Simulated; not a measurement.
# Unfolded bands of Sc₂Al

Sc₂Al in the hexagonal space group P6₃/mmc, a = 4.893 Å and c = 6.161 Å. Its primitive cell is twice as large as that of a simpler lattice with three atoms a cell, if the elements that take turns on its sites are counted as one. Each dot is a state; its area is the share of a small-cell state that it holds at that k. Taken from an LDA calculation by the program (a plane-wave cutoff of 420 eV and 12 × 12 × 6 k-points). Zero is the Fermi level. Labels are those of the small cell's zone, taken as ideal.

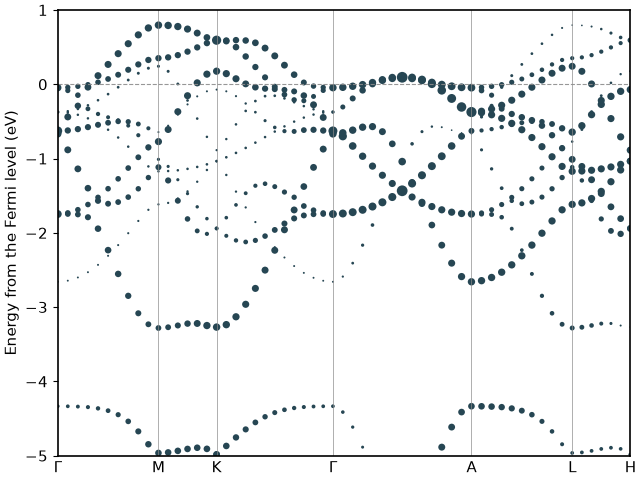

Between −5.0 eV and the Fermi level, 50 % of the weight lies in levels that hold at least 0.8 of a state (levels at one energy counted together), and 20 % in levels under half. Parts of the simple lattice's bands survive, others are split by the order. Deeper bands aren't counted, and may be mixed less or more.

At this cell the functional itself gives a pressure of −5 GPa. Spin–orbit coupling is left out. Whether Sc₂Al takes this structure at room conditions isn't tested here.

The run (SCF, states at listed k-points, bands and DOS, LDA, Sc2Al, 6 atoms, k-mesh 12×12×6, cutoff 420 eV, dense mesh 12×12×8) took 14 s on 4 threads of Arm Neoverse V1, shared host.
